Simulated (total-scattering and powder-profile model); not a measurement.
# Lines and peaks in the powder pattern of TiSb₂

TiSb₂ in the tetragonal space group I4/mcm, with a = 6.660 Å and c = 5.818 Å. The scan is simulated, not measured: kinematic lines for Cu Kα₁ radiation, an instrument's peak width, crystallites of 25 nm, a background and counting noise; each point is the mean of six steps.

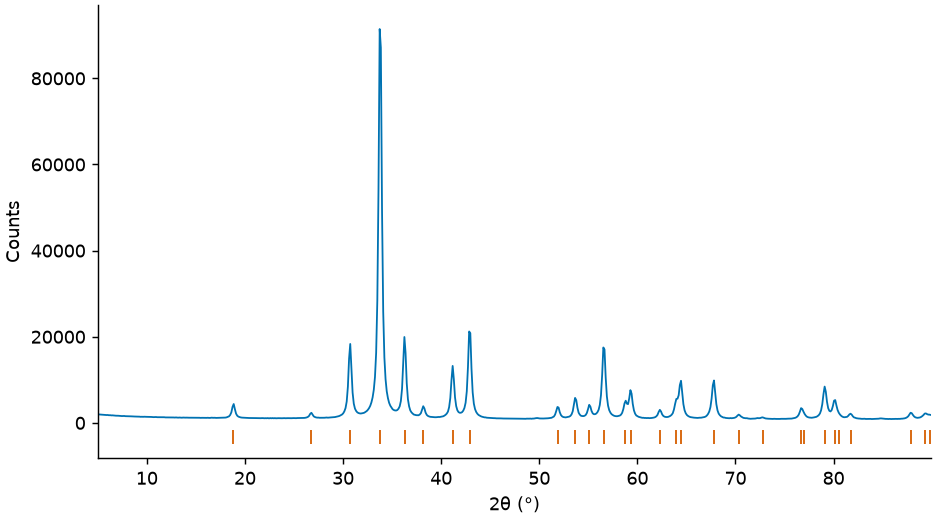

The ticks mark the lines that reach 0.4 % of the strongest. Of the 17 that reach 3 % of the strongest, 16 form maxima of their own and one merges with a neighbour. The highest peak, at 33.78°, is (211) with d = 2.651 Å.
